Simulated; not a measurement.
# The crystal structure of Rb₂ZrF₆

Rb₂ZrF₆ (space group P3̄m1, No. 164); a = 6.126 Å and c = 4.770 Å. This is the relaxed structure, by r²SCAN.

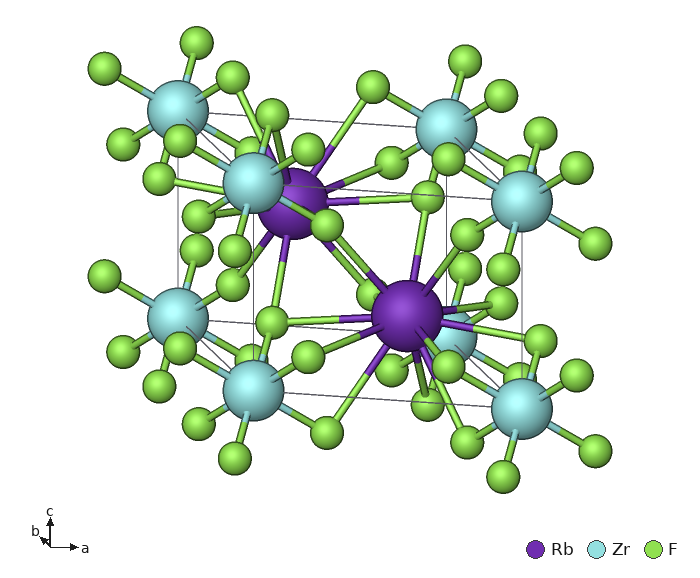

Thin lines mark the conventional cell. Atoms beyond the cell are drawn where they complete the neighbours of those inside.

Around each Rb lie twelve F, at the corners of a distorted anticuboctahedron, three at 2.89 Å and nine at 3.08–3.14 Å. Around each Zr lie six F, at the corners of an octahedron, 2.02 Å away. No two ZrF₆ octahedra have an atom in common. Each F is bound to four Rb and one Zr. Taken together, the bonds run through the whole crystal in three dimensions.

The conventional cell holds 1 formula unit in 155.0 Å³, which makes a density of 4.03 g/cm³. The structure is taken as given: this run doesn't tell whether it is the form that the compound takes at room conditions.

Run time: 55 s on 1 thread of Arm Neoverse V2, shared host (cell relaxation, r2SCAN, Rb2ZrF6, 9 atoms, k-mesh 5×5×6, cutoff 500 eV).
